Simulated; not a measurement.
# C₂F₈Ge: a spread of methods and bases

How do the results and run time of C₂F₈Ge respond when the settings are drawn wide?

The runs use an electronic-structure code, Gaussian basis; the settings change from run to run.

### 1 The geometry

An earlier PBE0-D4 in a triple-zeta def2 set relaxation fixed the geometry.

SMILES `F[C](F)(F)[Ge]([F])([F])[C](F)(F)F`, 11 atoms, charge 0, spin multiplicity 1.

Atoms are counted from 1 here; the program's logs count them from 0.

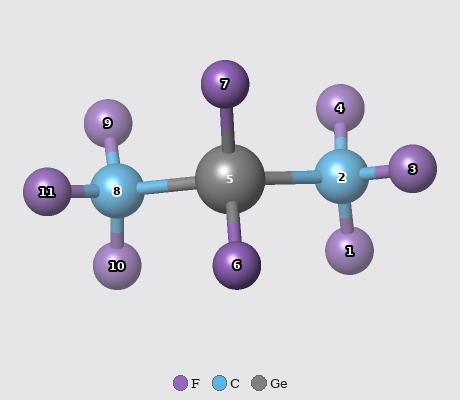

The structure; fluorine purple, carbon blue, germanium grey; atoms are numbered from 1 in the order of the file.

### 2 r2SCAN0/6-31G*

Set apart from the defaults: atoms shaken by 0.15 Å, a point charge of 2.00 e beside it.

in.yaml reads:

```yaml
crystal:
  periodic: [false, false, false]
  atoms:
    - {symbol: F, position_ang: [-1.883530, -0.392181, -0.751781]}
    - {symbol: C, position_ang: [-1.653179, -0.548965, 0.128539]}
    - {symbol: F, position_ang: [-2.038716, -0.657510, 1.235349]}
    - {symbol: F, position_ang: [-1.173355, -1.869301, -0.025293]}
    - {symbol: Ge, position_ang: [0.333276, 0.283056, 0.581723]}
    - {symbol: F, position_ang: [-0.320892, 1.810539, 1.282876]}
    - {symbol: F, position_ang: [0.979578, -0.173442, 2.166179]}
    - {symbol: C, position_ang: [1.399707, 0.199765, -1.042561]}
    - {symbol: F, position_ang: [1.712161, -1.072804, -1.326829]}
    - {symbol: F, position_ang: [0.894478, 0.808810, -1.852408]}
    - {symbol: F, position_ang: [2.931327, 1.125883, -0.627765]}
basis:
  gaussian: {orbitals: "6-31G*", point_charges: [{charge: 2.00, position_ang: [7.357, 0.421, -0.735]}]}
hamiltonian: {xc: {name: r2SCAN0}}
output: {forces: true}
```

Launch:

```
dft run in.yaml --threads 4 --pin off --events-out ev --progress --plain --max-ram 41984MiB --backend cpu
```

The log of the run (excerpt; [...] marks lines left out):

```text
Functional definition: r2SCAN0
  name "r2SCAN0"
  cite "Bursch, Neugebauer, Ehlert & Grimme, J. Chem. Phys. 156, 134105 (2022) doi:10.1063/5.0086040"
  cite "Furness, Kaplan, Ning, Perdew & Sun, J. Phys. Chem. Lett. 11, 8208 (2020) doi:10.1021/acs.jpclett.0c02405"
  cite "Furness, Kaplan, Ning, Perdew & Sun, J. Phys. Chem. Lett. 11, 9248 (2020) doi:10.1021/acs.jpclett.0c03077"
  parent r2scan
[...]
1601 factors; integrals over basis functions are off by at most 1.1e-3 eV
[...]
mean field -80291.74428176 eV, -2950.6671786558 hartree, gradient 4.5e-5 eV, S^2 0.000000; 0 other end points of the search recorded, 0 dependent functions left out
[...]
reference -80291.74429126 eV, -2950.6671790050 hartree; 58, 58 occupied and 127, 127 virtual orbitals, 1601 factors
Total energy: -80291.74429126 eV, -2950.6671790050 hartree
Atom 0 at    -1.883530    -0.392181    -0.751781 Å, force   -24.566393    17.364866   -66.944174 eV/Å
Atom 1 at    -1.653179    -0.548965     0.128539 Å, force    30.212246   -15.488733    56.800987 eV/Å
Atom 2 at    -2.038716    -0.657510     1.235349 Å, force    -7.913080     1.850861     9.347820 eV/Å
Atom 3 at    -1.173355    -1.869301    -0.025293 Å, force     2.342268    -4.570200     0.659410 eV/Å
Atom 4 at     0.333276     0.283056     0.581723 Å, force    -2.390066     1.264040     4.350256 eV/Å
Atom 5 at    -0.320892     1.810539     1.282876 Å, force     1.216501    -0.687235    -1.359949 eV/Å
Atom 6 at     0.979578    -0.173442     2.166179 Å, force     0.189084    -0.194277    -1.932766 eV/Å
Atom 7 at     1.399707     0.199765    -1.042561 Å, force     7.917503    -5.288989    11.604528 eV/Å
Atom 8 at     1.712161    -1.072804    -1.326829 Å, force     0.371320     1.396557    -0.682548 eV/Å
Atom 9 at     0.894478     0.808810    -1.852408 Å, force    -4.761453     6.412949   -10.706611 eV/Å
Atom 10 at     2.931327     1.125883    -0.627765 Å, force    -2.278917    -2.142342    -1.212527 eV/Å
Dipole moment:    -1.612055    -0.320220    -0.870194 e Å
```

It took 6 s on 4 threads of AMD EPYC 7R13, shared host.

Largest force 73.393 eV/Å, dipole 8.93 D.

### 3 CAM-B3LYP/def2-mTZVPP

Options: multiplicity 3, coordinates scaled by 0.92.

in.yaml reads:

```yaml
crystal:
  periodic: [false, false, false]
  atoms:
    - {symbol: F, position_ang: [-2.017511, -0.266228, -0.711809]}
    - {symbol: C, position_ang: [-1.420778, -0.661501, 0.286469]}
    - {symbol: F, position_ang: [-2.182646, -0.591393, 1.241849]}
    - {symbol: F, position_ang: [-1.128932, -1.841908, 0.112401]}
    - {symbol: Ge, position_ang: [0.103140, 0.345081, 0.567912]}
    - {symbol: F, position_ang: [-0.327798, 1.836559, 0.833143]}
    - {symbol: F, position_ang: [0.805986, -0.172631, 1.878845]}
    - {symbol: C, position_ang: [1.341981, 0.330631, -0.803149]}
    - {symbol: F, position_ang: [1.728649, -0.815025, -1.019626]}
    - {symbol: F, position_ang: [0.841886, 0.764911, -1.837624]}
    - {symbol: F, position_ang: [2.316189, 1.019157, -0.529367]}
basis:
  gaussian: {orbitals: def2-mTZVPP}
magnetization: {spin_polarized: true, initial_magnetization: 2}
hamiltonian: {xc: {name: CAM-B3LYP}}
```

The command is unchanged.

The log of the run (excerpt; [...] marks lines left out):

```text
Functional definition: CAM-B3LYP
  name "CAM-B3LYP"
  cite "Yanai, Tew & Handy, Chem. Phys. Lett. 393, 51 (2004) doi:10.1016/j.cplett.2004.06.011"
  cite "Iikura, Tsuneda, Yanai & Hirao, J. Chem. Phys. 115, 3540 (2001) doi:10.1063/1.1383587"
  cite "Becke, Phys. Rev. A 38, 3098 (1988) doi:10.1103/PhysRevA.38.3098"
  cite "Lee, Yang & Parr, Phys. Rev. B 37, 785 (1988) doi:10.1103/PhysRevB.37.785"
  cite "Vosko, Wilk & Nusair, Can. J. Phys. 58, 1200 (1980) doi:10.1139/p80-159"
[...]
  # Exact exchange under (alpha + beta erf(omega r))/r, Becke's under what is left of 1/r.
[...]
1968 factors; their error is unknown
584 factors; integrals over basis functions are off by at most 5.2e-6 eV
[...]
mean field -80324.31988251 eV, -2951.8643099029 hartree, gradient 8.1e-6 eV, S^2 2.005028; 6 other end points of the search recorded, 0 dependent functions left out
reference -80324.31999702 eV, -2951.8643141107 hartree; 59, 57 occupied and 207, 209 virtual orbitals, 1968 factors
Total energy: -80324.31999702 eV, -2951.8643141107 hartree
```

Wall time 61 s (4 threads of AMD EPYC 7R13, shared host); peak memory 3.2 GiB.

⟨S²⟩ 2.005.

### 4 PBE/def2-TZVPD

Options: charge -1, multiplicity 2.

in.yaml reads:

```yaml
crystal:
  periodic: [false, false, false]
  atoms:
    - {symbol: F, position_ang: [-2.192946, -0.289379, -0.773706]}
    - {symbol: C, position_ang: [-1.544324, -0.719023, 0.311380]}
    - {symbol: F, position_ang: [-2.372441, -0.642819, 1.349836]}
    - {symbol: F, position_ang: [-1.227100, -2.002074, 0.122175]}
    - {symbol: Ge, position_ang: [0.112109, 0.375088, 0.617296]}
    - {symbol: F, position_ang: [-0.356302, 1.996260, 0.905590]}
    - {symbol: F, position_ang: [0.876071, -0.187642, 2.042223]}
    - {symbol: C, position_ang: [1.458676, 0.359382, -0.872989]}
    - {symbol: F, position_ang: [1.878967, -0.885896, -1.108289]}
    - {symbol: F, position_ang: [0.915094, 0.831425, -1.997417]}
    - {symbol: F, position_ang: [2.517597, 1.107780, -0.575399]}
basis:
  gaussian: {orbitals: def2-TZVPD}
total_charge: -1
magnetization: {spin_polarized: true, initial_magnetization: 1}
hamiltonian: {xc: {name: PBE}}
output: {forces: true}
```

Launch:

```
dft run in.yaml --threads 4 --pin off --events-out ev --progress --plain --max-ram 41984MiB --backend cuda --devices 0, --max-vram 37GiB
```

The log of the run (excerpt; [...] marks lines left out):

```text
Functional definition: PBE
  name "PBE"
  cite "Perdew, Burke & Ernzerhof, Phys. Rev. Lett. 77, 3865 (1996) doi:10.1103/PhysRevLett.77.3865"
  parent pbe
[...]
2297 factors; their error is unknown
[...]
mean field -80308.35156892 eV, -2951.2774852022 hartree, gradient 1.6e-5 eV, S^2 0.750464; 10 other end points of the search recorded, 0 dependent functions left out
[...]
reference -80308.35162467 eV, -2951.2774872509 hartree; 59, 58 occupied and 389, 390 virtual orbitals, 2297 factors
Total energy: -80308.35162467 eV, -2951.2774872509 hartree
Atom 0 at    -2.192946    -0.289379    -0.773706 Å, force    -0.981873     0.331987    -1.219445 eV/Å
Atom 1 at    -1.544324    -0.719023     0.311380 Å, force     0.855643     0.402655    -0.153228 eV/Å
Atom 2 at    -2.372441    -0.642819     1.349836 Å, force    -0.797987     0.003960     0.867640 eV/Å
Atom 3 at    -1.227100    -2.002074     0.122175 Å, force     0.097997    -1.581218    -0.218045 eV/Å
Atom 4 at     0.112109     0.375088     0.617296 Å, force     0.010148     0.036949     0.059198 eV/Å
Atom 5 at    -0.356302     1.996260     0.905590 Å, force    -0.857779     2.399633     0.009929 eV/Å
Atom 6 at     0.876071    -0.187642     2.042223 Å, force     1.186331    -1.222747     1.894969 eV/Å
Atom 7 at     1.458676     0.359382    -0.872989 Å, force    -0.796225    -0.189697     0.497590 eV/Å
Atom 8 at     1.878967    -0.885896    -1.108289 Å, force     0.692099    -1.368670    -0.458485 eV/Å
Atom 9 at     0.915094     0.831425    -1.997417 Å, force    -0.385712     0.550457    -1.450593 eV/Å
Atom 10 at     2.517597     1.107780    -0.575399 Å, force     0.977357     0.636691     0.170470 eV/Å
Dipole moment:    -0.155262    -0.556364    -0.900223 e Å
```

It took 12 s on 1 × H100 (card shared with other runs) with 4 threads of AMD EPYC 7R13, shared host; peak host memory 1.1 GiB.

Largest force 2.548 eV/Å, ⟨S²⟩ 0.750.

### 5 wB97X-V/def2-SVPD

This run has density fitting with def2-universal-jkfit.

Edit in.yaml of step 4 so:

```diff
@@ -15,6 +15,3 @@
 basis:
-  gaussian: {orbitals: def2-TZVPD}
-total_charge: -1
-magnetization: {spin_polarized: true, initial_magnetization: 1}
-hamiltonian: {xc: {name: PBE}}
-output: {forces: true}
+  gaussian: {orbitals: def2-SVPD, fitting: {mean_field: def2-universal-jkfit}}
+hamiltonian: {xc: {name: wB97X-V}}
```

Launch:

```
dft run in.yaml --threads 4 --pin off --events-out ev --progress --plain --max-ram 41984MiB --backend cpu
```

The log of the run (excerpt; [...] marks lines left out):

```text
Functional definition: wB97X-V
  name "wB97X-V"
  cite "Mardirossian & Head-Gordon, Phys. Chem. Chem. Phys. 16, 9904 (2014) doi:10.1039/C3CP54374A"
  cite "Becke, J. Chem. Phys. 107, 8554 (1997) doi:10.1063/1.475007"
  cite "Vydrov & Van Voorhis, J. Chem. Phys. 133, 244103 (2010) doi:10.1063/1.3521275"
[...]
      + integral(e_c_pw_opposite_spin*poly(b97_u_opposite, cos0, cos1)) + vv10(b, c)
1032 factors; integrals over basis functions are off by at most 2.1e-1 eV
1032 factors; integrals over basis functions are off by at most 5.3e-6 eV
[...]
mean field -80292.40415716 eV, -2950.6914286292 hartree, gradient 2.7e-5 eV, S^2 0.000000; 0 other end points of the search recorded, 0 dependent functions left out
reference -80292.40415413 eV, -2950.6914285179 hartree; 58, 58 occupied and 204, 204 virtual orbitals, 1032 factors
Total energy: -80292.40415413 eV, -2950.6914285179 hartree
```

Run time: 13 s. Hardware: 4 threads of AMD EPYC 7R13, shared host; peak memory 1.5 GiB.

### 6 BHLYP/aug-cc-pVTZ

This run has charge +1, multiplicity 2, a point charge of -1.00 e beside it, the search for lower states set to light.

Edit in.yaml of step 5 so:

```diff
@@ -15,3 +15,7 @@
 basis:
-  gaussian: {orbitals: def2-SVPD, fitting: {mean_field: def2-universal-jkfit}}
-hamiltonian: {xc: {name: wB97X-V}}
+  gaussian: {orbitals: aug-cc-pVTZ, point_charges: [{charge: -1.00, position_ang: [5.419, -0.822, -0.372]}]}
+total_charge: 1
+magnetization: {spin_polarized: true, initial_magnetization: 1}
+hamiltonian: {xc: {name: BHLYP}}
+scf: {lower_state_search: light}
+output: {forces: true}
```

Launch:

```
dft run in.yaml --threads 4 --pin off --events-out ev --progress --plain --max-ram 41984MiB --backend cuda --devices 0, --max-vram 37GiB
```

The log of the run (excerpt; [...] marks lines left out):

```text
Functional definition: BHLYP
  name "BHLYP"
  cite "Becke, J. Chem. Phys. 98, 1372 (1993) doi:10.1063/1.464304"
  cite "Becke, Phys. Rev. A 38, 3098 (1988) doi:10.1103/PhysRevA.38.3098"
  cite "Lee, Yang & Parr, Phys. Rev. B 37, 785 (1988) doi:10.1103/PhysRevB.37.785"
[...]
2684 factors; their error is unknown
[...]
mean field -80320.23238077 eV, -2951.7140969844 hartree, gradient 2.1e-5 eV, S^2 0.769513; 0 other end points of the search recorded, 0 dependent functions left out
[...]
reference -80320.23260334 eV, -2951.7141051635 hartree; 58, 57 occupied and 461, 462 virtual orbitals, 2684 factors
Total energy: -80320.23260334 eV, -2951.7141051635 hartree
Atom 0 at    -2.192946    -0.289379    -0.773706 Å, force     1.128679     0.030036     1.144619 eV/Å
Atom 1 at    -1.544324    -0.719023     0.311380 Å, force    -3.537521    -2.833536    -1.311749 eV/Å
Atom 2 at    -2.372441    -0.642819     1.349836 Å, force     1.636145     0.488766    -0.872467 eV/Å
Atom 3 at    -1.227100    -2.002074     0.122175 Å, force     0.255403     1.681384     0.355391 eV/Å
Atom 4 at     0.112109     0.375088     0.617296 Å, force    -0.067236     1.619109     4.252221 eV/Å
Atom 5 at    -0.356302     1.996260     0.905590 Å, force     0.422455    -1.272720    -0.500783 eV/Å
Atom 6 at     0.876071    -0.187642     2.042223 Å, force    -0.648142     0.435340    -1.468925 eV/Å
Atom 7 at     1.458676     0.359382    -0.872989 Å, force     5.970931    -0.624197    -5.753447 eV/Å
Atom 8 at     1.878967    -0.885896    -1.108289 Å, force    -1.543868     1.702664     1.351266 eV/Å
Atom 9 at     0.915094     0.831425    -1.997417 Å, force    -0.385723    -0.411088     2.075586 eV/Å
Atom 10 at     2.517597     1.107780    -0.575399 Å, force    -2.565334    -0.998244     0.770373 eV/Å
Dipole moment:     0.554908    -0.101965    -0.409241 e Å
```

Wall time 4.9 s (1 × H100 (card shared with other runs) with 4 threads of AMD EPYC 7R13, shared host); peak host memory 1.5 GiB.

Largest force 8.315 eV/Å, ⟨S²⟩ 0.770.

[end of part 1 of 2]
